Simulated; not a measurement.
# Atomic motion in the optical modes of PbO

PbO, tetragonal, space group P4/nmm (No. 129). Drawn are two of the zone-centre modes. The arrows give direction and relative size of each atom's displacement. Modes computed with r²SCAN by linear response, at the computed lattice constants.

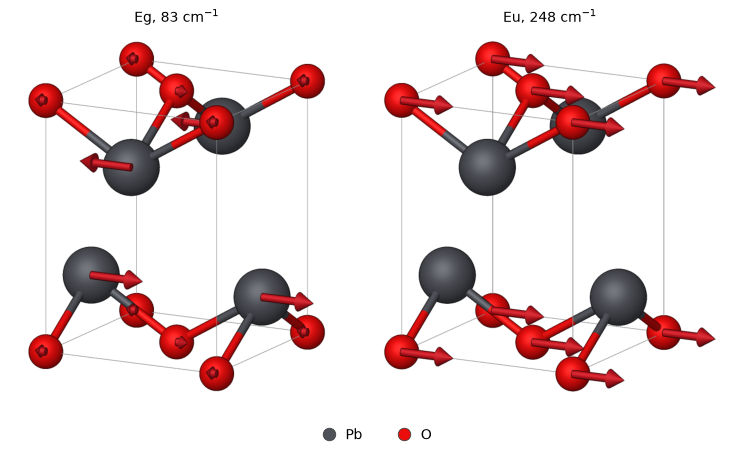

The Eg mode at 83 cm⁻¹ is twofold, so the motion can also point elsewhere; in it Pb has 100 % of the kinetic energy. The Eu mode at 248 cm⁻¹ is twofold, so the motion can also point elsewhere; in it O has 93 % of the kinetic energy.

Run time: 52 s on 8 threads of Arm Neoverse V1, shared host (DFPT phonons, r2SCAN, PbO, 4 atoms, k-mesh 6×6×6, cutoff 500 eV).
